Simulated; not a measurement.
# Bands of CsCdCl₃ along high-symmetry lines

CsCdCl₃ in the cubic space group Pm3̄m, with a = 5.200 Å. The plot shows bands taken from an LDA calculation by the program (a plane-wave cutoff of 420 eV and 4 × 4 × 4 k-points). Dots are the computed points. Zero is the top of the valence band.

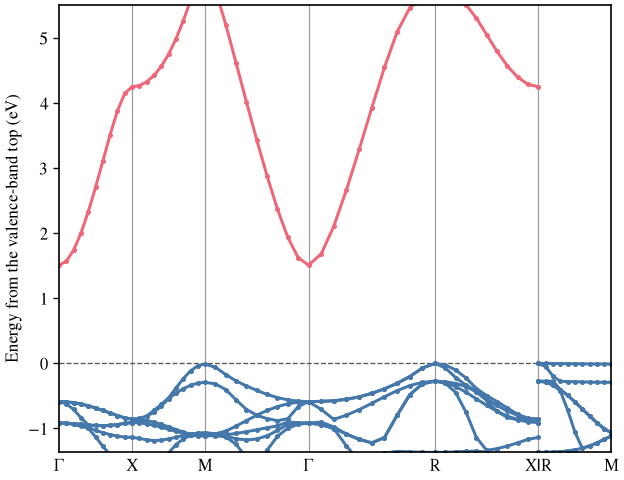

**Where on the path does the valence band peak?** At R. Another maximum, at M, lies only 9 meV lower.

**Where does the lowest empty state lie?** At Γ.

**Is the gap on this path direct, and how large is it?** Indirect, 1.51 eV; the smallest vertical gap is 2.10 eV.

LDA as a rule gives too small a gap, so the measured one is probably larger. Spin–orbit coupling isn't included.

The run (SCF and bands, LDA, CsCdCl3, 5 atoms, k-mesh 4×4×4, cutoff 420 eV) took 7 s on 8 threads of Arm Neoverse V1, shared host.
